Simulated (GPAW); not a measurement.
# Band structure of ZnSe

Stilleite (ZnSe), cubic, space group F4̄3m (No. 216), a = 5.668 Å. These bands were taken from an LDA calculation by GPAW (a plane-wave cutoff of 600 eV). Dots are the computed points. Zero is the top of the valence band.

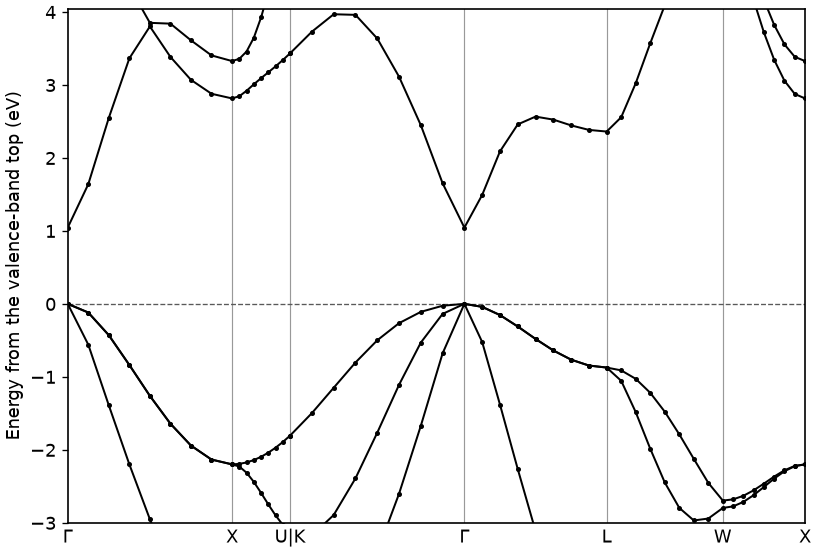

Both band edges lie at Γ on this path. The smallest gap on the path, 1.04 eV, is a vertical one to within 0.01 eV. Gaps from LDA tend to fall short of measured ones, often by a third or more. Spin–orbit coupling isn't included.

| point | highest filled (eV) | lowest empty (eV) | difference (eV) |
| --- | --- | --- | --- |
| Γ | 0.00 | 1.04 | 1.04 |
| X | −2.20 | 2.82 | 5.02 |
| U | −1.81 | 3.43 | 5.24 |
| K | −1.81 | 3.43 | 5.24 |
| L | −0.87 | 2.36 | 3.23 |
| W | −2.70 | 5.35 | 8.04 |

Some of these levels lie outside the frame of the plot.

Measured cost of this study's runs, whether or not they are used above (GPAW, LDA, ZnSe, 2 atoms, cutoff 600 eV), all on 4 MPI ranks of Intel Xeon Platinum 8259CL at 2.50GHz (Skylake/Cascade Lake), shared host:

| run | k-mesh | wall time |
| --- | --- | --- |
| SCF | 8×8×8 | 13 s |
| bands | – | 19 s |

Each time is that of one step. Some steps read the files of earlier runs, which need not all be listed here.
